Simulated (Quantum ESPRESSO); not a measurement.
# How the 2p states of Be change at the (110) surface

A free-standing slab of Be with (110) faces, 14 atomic layers thick. A PBEsol calculation by Quantum ESPRESSO (a plane-wave cutoff of 544 eV and 10 × 10 × 1 k-points). Curves are smoothed (Gaussian, σ = 0.15 eV).

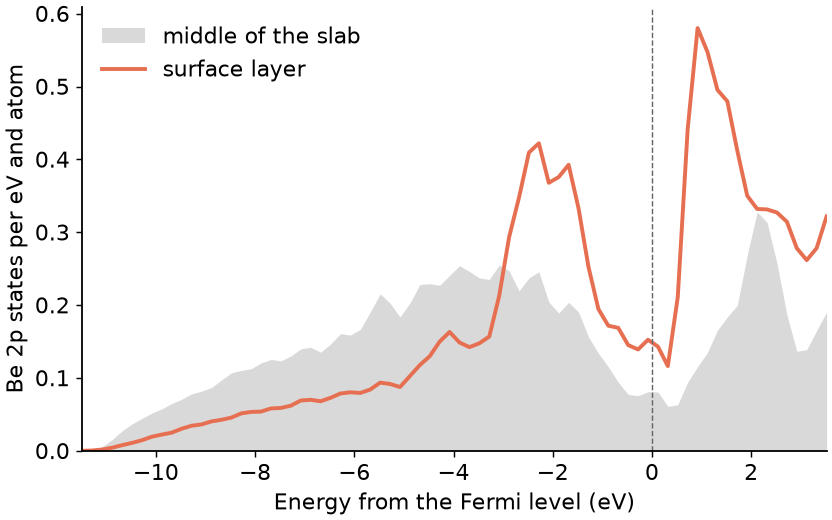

In the range drawn the filled Be 2p states of a surface atom lie at −3.35 eV on average, those of an atom in the middle of the slab at −4.65 eV. At the Fermi level the surface atom has 0.15 Be 2p states per eV, the inner one 0.081.

So thin a slab has no true bulk in its middle.

Wall times in the study that this comes from, which may hold more runs than are used here (PBEsol, Be, 28 atoms, k-mesh 10×10×1, cutoff 544.2 eV), all on 4 MPI ranks of Arm Neoverse V1, shared host:

| program | run | wall time |
| --- | --- | --- |
| Quantum ESPRESSO's pw.x | SCF | 6.4 min |
| Quantum ESPRESSO's projwfc.x | projections | 9.6 s |

Each time is that of one step. Some steps read the files of earlier runs, which need not all be listed here.

[This study's Quantum ESPRESSO runs used version 7.5.]
